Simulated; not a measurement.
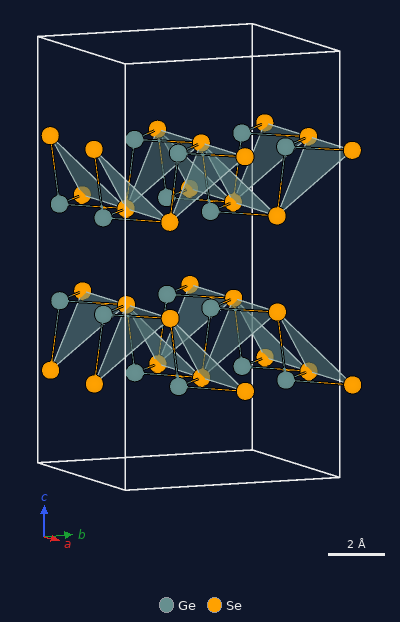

The input geometry (polyhedral view of the 2 × 2 repeat of the cell, with the vacuum cut short, seen slightly off an axis; polyhedra are completed across the faces of the cell). An atom can appear more than once, as a periodic image.

Single-point calculation, with input and output: GeSe

System: GeSe (slab, 8 atoms in the cell).
Method: DFT, PBE, dispersion d3bj, plane waves, PAW, no spin polarisation.

The structure derives from an entry of the Crystallography Open Database.

### Input
```yaml
crystal:
  lattice:
    - [3.9627012222, 0.0, 0.0]
    - [0.0, 4.2337019792, 0.0]
    - [0.0, 0.0, 43.0027678874]
  atoms:
    - { symbol: Ge, position: [0.75, 0.5989682014, 0.4009031012] }
    - { symbol: Se, position: [0.25, 0.0173900218, 0.4003773289] }
    - { symbol: Se, position: [0.75, 0.5204401003, 0.4591658974] }
    - { symbol: Ge, position: [0.25, 0.1024984303, 0.4589559556] }
    - { symbol: Ge, position: [0.25, 0.0989682014, 0.5410486898] }
    - { symbol: Se, position: [0.75, 0.5168515199, 0.5408211523] }
    - { symbol: Se, position: [0.25, 0.0139525176, 0.5996375826] }
    - { symbol: Ge, position: [0.75, 0.5956750688, 0.5990902922] }
  periodic: [true, true, false]
basis:
  ecutwfc: 420
kpoints:
  mp_grid: { grid: [8, 6, 1], shift: [0.5, 0.5, 0.0] }
hamiltonian:
  xc: pbe
  dispersion: d3bj
scf:
  occupations: { method: gaussian, width: 0.02 }
  initial_density: { chi_scale: 0.3 }
output:
  forces: true
  eigenvalues: true
  stress: true
```

Hardware: 4 threads of Intel Xeon (Granite Rapids), 192 GiB of memory available, shared host.

Command:
```bash
dft run input.yaml --threads 4 --pin off --max-ram 10240MiB --backend cpu --events-out ev --progress --plain --runs-dir out
```

### What the program printed
```
Engine: dft, x86_64-unknown-linux-gnu
Pseudopotentials: kind: paw
Pseudopotential: Ge, paw, valence charge 14, recommended cutoff 420 eV (normal), Ge.paw
Pseudopotential: Se, paw, valence charge 16, recommended cutoff 420 eV (normal), Se.paw
Functional definition: PBE
  parameter kappa = 0.804
  parameter beta = 0.06672455060314922
  exchange = pbe_x(kappa = kappa, mu = beta*pi^2/3)
  correlation = pbe_c(beta = beta)
Crystal: 8 atoms, lattice volume = 721.453 Å³
Basis set: ecut = 420 eV, 14069 PW (Γ), exchange–correlation on 54×60×576 points (8 copies of the dense FFT grid, shifted against one another)
Bands: 72, of which v1, the nominal top of the filled ones, is band 60 counted from 1 (59 counted from 0)
Symmetry: 2 space group operations
Space group: Pm (ITA 6), of the structure as read, at distance tolerance 9.0e-5 Å
k-points: 12 of 48 (time reversal used)
Non-local potential: Ge, projectors of the file, l = 0: 2, l = 1: 2, l = 2: 3, l = 3: 1
Non-local potential: Se, projectors of the file, l = 0: 2, l = 1: 2, l = 2: 3, l = 3: 1
PAW form: soft (Blöchl's): semilocal exchange-correlation on the pseudo side does not see the compensation charge
PAW one-centre angular grid: Ge, 590 points (default); XC on 64 Gauss nodes
PAW one-centre angular grid: Se, 590 points (default); XC on 64 Gauss nodes
Initial density: superposition of atomic densities (chi_scale 0.3, normalization cell, long waves kept (reshape's long-wave potential 0.03 eV rms))
Initial wavefunctions: pseudopotential atomic-orbital guess
Functional: x = pbe(κ = 0.804, μ = 0.2195149727645171), c = pbe(β = 0.06672455060314922)
SCF iter   1: F=—  HF=-39074.740774 eV  |F-HF|=—  |Δ(HF+E_count)|=         —  Δρ=5.76e-2  dr2=5.25e1  ethr=3.10e-3  ⟨swp⟩=10.0  Hψ=4006  notcnv=0  defer=3
preconditioner: auto → Resta (q_TF=auto, 2.023 Å⁻¹)  ε∞=2.0  [insulator: Δε(μ)=0.267 eV  Ē_g=8.591 eV  σ=0.020 eV  W_gap=1.00  n_scr=98 (ndim 8)  ℏωp=8.7 eV  f_vac=0.706  D(μ)=0.00/eV (n_scr^D=0)  ε∞_Penn≈2.0  vacuum switching on, ρ_ref=5.4e-3 e/Å³]
SCF iter   2: F=—  HF=-39061.591263 eV  |F-HF|=—  |Δ(HF+E_count)|=    1.31e1  Δρ=1.93e-2  dr2=3.05e0  ethr=3.10e-3  ⟨swp⟩=5.1  Hψ=2210  notcnv=0  defer=61
SCF iter   3: F=—  HF=-39060.261548 eV  |F-HF|=—  |Δ(HF+E_count)|=    1.33e0  Δρ=1.02e-2  dr2=5.73e-1  ethr=2.54e-3  ⟨swp⟩=4.2  Hψ=2345  notcnv=0  defer=61
SCF iter   4: F=—  HF=-39060.176150 eV  |F-HF|=—  |Δ(HF+E_count)|=   8.54e-2  Δρ=4.78e-3  dr2=8.87e-1  ethr=4.78e-4  ⟨swp⟩=5.8  Hψ=1646  notcnv=0  defer=61
SCF iter   5: F=—  HF=-39060.084806 eV  |F-HF|=—  |Δ(HF+E_count)|=   9.13e-2  Δρ=1.31e-3  dr2=7.71e-2  ethr=4.78e-4  ⟨swp⟩=4.2  Hψ=1255  notcnv=0  defer=61
SCF iter   6: F=—  HF=-39060.078694 eV  |F-HF|=—  |Δ(HF+E_count)|=   6.11e-3  Δρ=3.84e-4  dr2=1.91e-3  ethr=6.43e-5  ⟨swp⟩=3.8  Hψ=1294  notcnv=0  defer=61
SCF iter   7: F=—  HF=-39060.079154 eV  |F-HF|=—  |Δ(HF+E_count)|=   4.60e-4  Δρ=1.12e-4  dr2=1.48e-4  ethr=1.59e-6  ⟨swp⟩=3.1  Hψ=1662  notcnv=0  defer=61
SCF iter   8: F=—  HF=-39060.079106 eV  |F-HF|=—  |Δ(HF+E_count)|=   4.88e-5  Δρ=2.96e-5  dr2=9.70e-6  ethr=1.23e-7  ⟨swp⟩=3.0  Hψ=1639  notcnv=0  defer=61
SCF iter   9: F=—  HF=-39060.079265 eV  |F-HF|=—  |Δ(HF+E_count)|=   1.59e-4  Δρ=1.17e-5  dr2=5.77e-6  ethr=8.09e-9  ⟨swp⟩=3.0  Hψ=1753  notcnv=0  defer=61
SCF iter  10: F=—  HF=-39060.079266 eV  |F-HF|=—  |Δ(HF+E_count)|=   1.55e-6  Δρ=1.17e-5  dr2=1.68e-5  ethr=4.80e-9  ⟨swp⟩=2.9  Hψ=1125  notcnv=0  defer=61  recentre
SCF iter  11: F=—  HF=-39060.079265 eV  |F-HF|=—  |Δ(HF+E_count)|=   1.22e-6  Δρ=4.63e-6  dr2=8.10e-7  ethr=4.80e-9  ⟨swp⟩=2.6  Hψ=993  notcnv=0  defer=61
SCF iter  12: F=-39060.079266 eV  HF=-39060.079266 eV  |F-HF|=1.38e-8  |Δ(HF+E_count)|=   3.62e-7  Δρ=9.51e-7  dr2=1.24e-8  ethr=8.33e-11  ⟨swp⟩=17.5  Hψ=5236  notcnv=0
WARN: dispersion: an atom stands within reach of a switch of its C6 between two reference coordination numbers of its element: through that C6 alone, e_disp changes by 0.025 eV or more while the distances to its neighbours run over a stretch of 0.05 Å that contains this geometry (sites counted from 0 in the run's list of atoms or, in a supercell that it derives, in that cell's: here a list of 8) — site 3 (Ge): coordination number 3.242 (about 3.01 to 3.48 with every neighbour 0.05 Å farther or nearer), switch near 3.408 between the references 2.919 (weight 0.78) and 3.897 (weight 0.21), e_disp changing by some 0.03 eV; site 4 (Ge): coordination number 3.242 (about 3.01 to 3.48 with every neighbour 0.05 Å farther or nearer), switch near 3.408 between the references 2.919 (weight 0.79) and 3.897 (weight 0.21), e_disp changing by some 0.03 eV; some 0.06 eV in sum. This is how the published method behaves, and the energy and the forces stay consistent. Where you compare this geometry's total energy with another's, compare their components.e_disp too, and, where the geometries are yours to choose, keep both on one side of the switch, which a site's coordination number tells: a relaxation that ends in reach of it can search the other side under relax.adjacent_minimum: search, except where no move that the cell, the constraints and the symmetry allow carries the atom there
SCF 1 converged in 12 iterations: F = -39060.079266 eV  dr2 = 1.24e-8
  greatest PAW one-centre occupation: 1.000 electrons in one spin orbital (limit 2), on the Se atom at site 2 (counted from 0), in its partial waves of l = 2
```

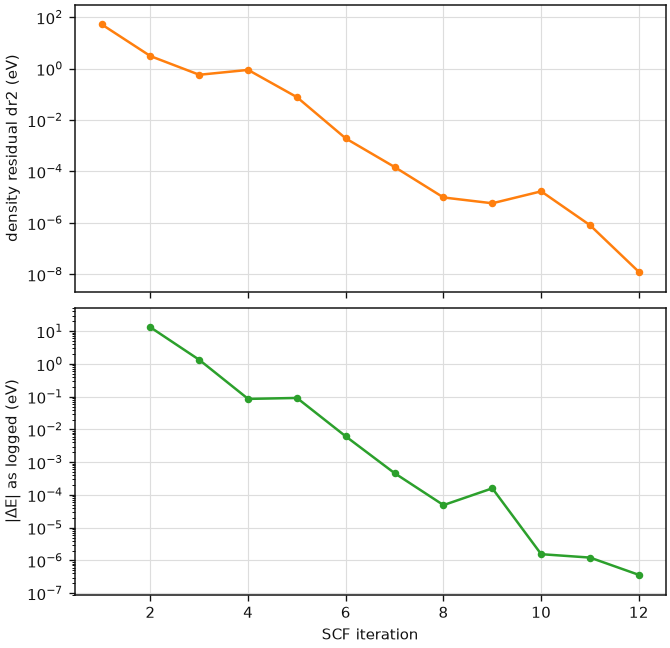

Convergence of the self-consistent field: density residual dr2 and size of the energy change against the SCF iteration. The residual comes down, with one marked jump up, by a factor of about 3, at step 10.

```
SCF converged after 12 iterations
Free energy (F): -39060.079266 eV
Harris-Foulkes:  -39060.079266 eV  (|F-HF|=1.38e-8)
Internal energy: -39060.079266 eV  (E = F + TS)
E sigma→0 (E₀):  -39060.079266 eV
Fermi energy:    -4.051172 eV
--- Per-component energies (eV) ---
  E_band       = -3652.371497
  E_kinetic    = 908.929017
  E_local      = -559931.088992  (includes V_loc(G=0)·N_el)
  E_nonlocal   = -726.626869
  E_hartree    = 278540.731711
  E_xc         = -716.678372
  E_vxc        = -646.713394  (∫ρ·V_xc dr)
  E_paw        = -15704.213879  (= ΣΔE_a)
  E_vpaw       = -338.345290  (= ΣTr[D̂ρ^β])
  E_aug_tail   = -0.001198  (compensation charges beyond the density's cutoff)
  E_ewald      = 258571.120472
  E_disp       = -2.251155  (pairwise vdW)
  E_smearing   = -0.000000  (= −TS)
  E_closure    = 0.000000  (closes the sum)
  Σ components = -39060.079266   (vs F -39060.079266, Δ=0.00e0)
--- Forces (eV/Å), atoms counted from 1 ---
  atom   1  Ge    -0.00000000    -0.00126897     0.00218045
  atom   2  Se     0.00000000     0.00354704     0.00850360
  atom   3  Se     0.00000000    -0.00153548    -0.00724343
  atom   4  Ge    -0.00000000     0.00147690    -0.00546582
  atom   5  Ge    -0.00000000    -0.00052282     0.00562230
  atom   6  Se     0.00000000    -0.00177581     0.00716783
  atom   7  Se     0.00000000     0.00324386    -0.00860317
  atom   8  Ge    -0.00000000    -0.00315312    -0.00213468
  max |Σ_I F_I| component: 2.71e-5 eV/Å
--- 2D stress c σ (N/m, compression-positive) ---
        0.223737      -0.000000       0.000000
       -0.000000       0.363607       0.000000
        0.000000       0.000000       0.000000
  P = ½ c Tr σ = 0.2937 N/m
--- Band table (eV; the first three rows and the last of 12) ---
  k-point 0: bands = ["-52.0869", "-52.0864", "-52.0864", "-52.0858", "-52.0636", "-52.0628", "-52.0603", "-52.0597", "-52.0549", "-52.0544", "-52.0539", "-52.0534", "-52.0523", "-52.0517", "-52.0304", "-52.0293", "-52.0250", "-52.0241", "-52.0174", "-52.0164", "-29.1456", "-29.1445", "-29.1439", "-29.1426", "-29.1218", "-29.1154", "-29.1091", "-29.1066", "-29.1018", "-29.0983", "-29.0657", "-29.0650", "-29.0642", "-29.0636", "-29.0374", "-29.0369", "-29.0270", "-29.0265", "-29.0192", "-29.0187", "-18.6800", "-18.5836", "-17.3332", "-17.1846", "-12.2026", "-11.9864", "-10.6864", "-10.4403", "-8.9494", "-8.1404", "-8.1374", "-7.9758", "-7.6295", "-7.4886", "-6.6438", "-6.4453", "-6.1179", "-5.8751", "-5.5888", "-4.8372", "-3.5247", "-2.0538", "-1.6773 (-1.6773°)", "-1.4712 (-1.4712°)", "-1.4300 (-1.4300°)", "-1.3365 (-1.3365°)", "-0.7306 (-0.7306°)", "-0.5455 (-0.5455°)", "-0.2014 (-0.2063°)", "0.0585 (0.0261°)", "0.2893", "0.4106"]
  k-point 1: bands = ["-52.0869", "-52.0864", "-52.0864", "-52.0858", "-52.0636", "-52.0628", "-52.0603", "-52.0597", "-52.0549", "-52.0544", "-52.0539", "-52.0533", "-52.0523", "-52.0517", "-52.0304", "-52.0293", "-52.0250", "-52.0241", "-52.0174", "-52.0164", "-29.1462", "-29.1446", "-29.1442", "-29.1422", "-29.1207", "-29.1144", "-29.1092", "-29.1067", "-29.1020", "-29.0984", "-29.0662", "-29.0656", "-29.0639", "-29.0632", "-29.0366", "-29.0362", "-29.0270", "-29.0265", "-29.0194", "-29.0189", "-18.4147", "-18.3167", "-17.3397", "-17.2106", "-12.7168", "-12.4892", "-11.5410", "-11.3025", "-8.6695", "-7.9295", "-7.8690", "-7.7625", "-6.8882", "-6.6463", "-6.5632", "-6.3944", "-5.9056", "-5.2291", "-5.2212", "-4.9585", "-3.2746", "-2.8326", "-2.6209", "-1.7947", "-1.7895", "-1.5666", "-1.5465", "-1.3227 (-1.3227°)", "-0.5325 (-0.5325°)", "-0.4767 (-0.4766°)", "-0.3627", "0.3222"]
  k-point 2: bands = ["-52.0869", "-52.0864", "-52.0863", "-52.0858", "-52.0636", "-52.0628", "-52.0603", "-52.0597", "-52.0549", "-52.0544", "-52.0539", "-52.0533", "-52.0523", "-52.0517", "-52.0304", "-52.0293", "-52.0250", "-52.0241", "-52.0174", "-52.0164", "-29.1468", "-29.1452", "-29.1438", "-29.1419", "-29.1196", "-29.1134", "-29.1093", "-29.1068", "-29.1022", "-29.0985", "-29.0668", "-29.0661", "-29.0636", "-29.0629", "-29.0359", "-29.0354", "-29.0271", "-29.0266", "-29.0196", "-29.0192", "-17.9763", "-17.8663", "-17.5199", "-17.4248", "-12.9520", "-12.6962", "-12.4583", "-12.2282", "-8.0643", "-7.4063", "-7.2850", "-7.1653", "-7.0889", "-6.6249", "-6.5107", "-6.4896", "-5.4277", "-5.1119", "-4.8339", "-4.5776", "-3.3746", "-3.0976", "-2.9052", "-2.6491", "-2.6347", "-2.2181", "-2.0109", "-1.5234", "-1.4323", "-1.2932", "-1.1261", "-0.0775"]
  k-point 11: bands = ["-52.0870", "-52.0865", "-52.0861", "-52.0856", "-52.0635", "-52.0628", "-52.0604", "-52.0598", "-52.0550", "-52.0541", "-52.0540", "-52.0531", "-52.0522", "-52.0516", "-52.0304", "-52.0293", "-52.0251", "-52.0241", "-52.0173", "-52.0163", "-29.1513", "-29.1497", "-29.1391", "-29.1372", "-29.1195", "-29.1133", "-29.1111", "-29.1085", "-29.1010", "-29.0972", "-29.0710", "-29.0703", "-29.0587", "-29.0580", "-29.0352", "-29.0347", "-29.0287", "-29.0282", "-29.0182", "-29.0177", "-17.3957", "-17.2621", "-17.2065", "-17.1506", "-12.4451", "-12.2192", "-12.1656", "-12.0463", "-9.6504", "-9.4877", "-9.2963", "-9.1342", "-8.3573", "-8.0833", "-8.0354", "-7.7559", "-6.8972", "-6.6624", "-6.1254", "-5.8994", "-2.1823", "-1.6494", "-0.8198", "-0.2994", "-0.1191", "0.1706", "0.2195", "0.4627", "0.6639", "0.7487", "1.2617", "1.3950"]
  ° read free of the cell's end (the report's vacuum.weakly_bound_levels)
```

### Results in brief

- outcome: converged
- electrons treated: 120
- free energy: −39060.0793 eV
- Fermi energy: −4.051 eV
- gap on the k-point mesh: 1.05 eV
- largest force (length of the vector): 0.009 eV/Å
- wall time: 13 s (CPU time 47 s)
- peak memory: 1.5 GiB

Settings chosen away from the usual ones: kpoints.mp_grid.shift set to [0.5, 0.5, 0.0]; scf.initial_density.chi_scale set to 0.3.
